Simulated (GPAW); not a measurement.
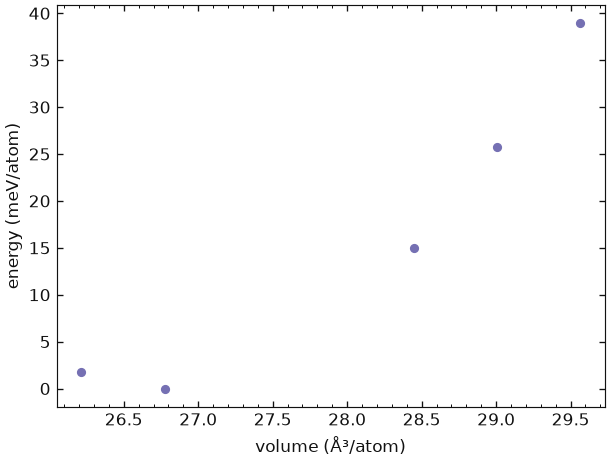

The picture above shows the energy against volume for PmZr, space group P-6m2 (No. 187).

Cell as given: a = 3.401 Å, b = 3.401 Å, c = 5.568 Å, α = 90.00°, β = 90.00°, γ = 120.00°; 2 atoms.

Computed with GPAW 26.7.0: PAW DFT in plane waves, on a grid or in atomic orbitals, collinear spins; energies at scaled volumes of the given cell, shape and fractions fixed, counted from the fit's minimum, third-order Birch-Murnaghan fit. Level: PBE, collinear spin.

- k mesh: 9×9×5
- occupations: Fermi–Dirac
- smearing width: 0.05 eV
- potentials: GPAW PAW data sets (gpaw data 1.2.1)
- wave cutoff: 800 eV
- program settings: basis pw

The points at volume 27.33 Å³/atom and 27.89 Å³/atom are left out of the plot. What values does the calculation give there?

```
volume (Å³/atom)  energy (meV/atom)
           27.33               1.81
           27.89               6.89
```

Caveats: compensation charges of f shells cut short; may lie on a higher state; shape and atomic fractions are frozen while scaling, which makes layered, chain and framework solids too stiff.

Timing: the PBE equation of state behind this (2 atoms in its input) took 17 min of wall time on one thread of Intel Xeon Platinum 8581C (Emerald Rapids). The host was shared with other jobs, which can slow a run.
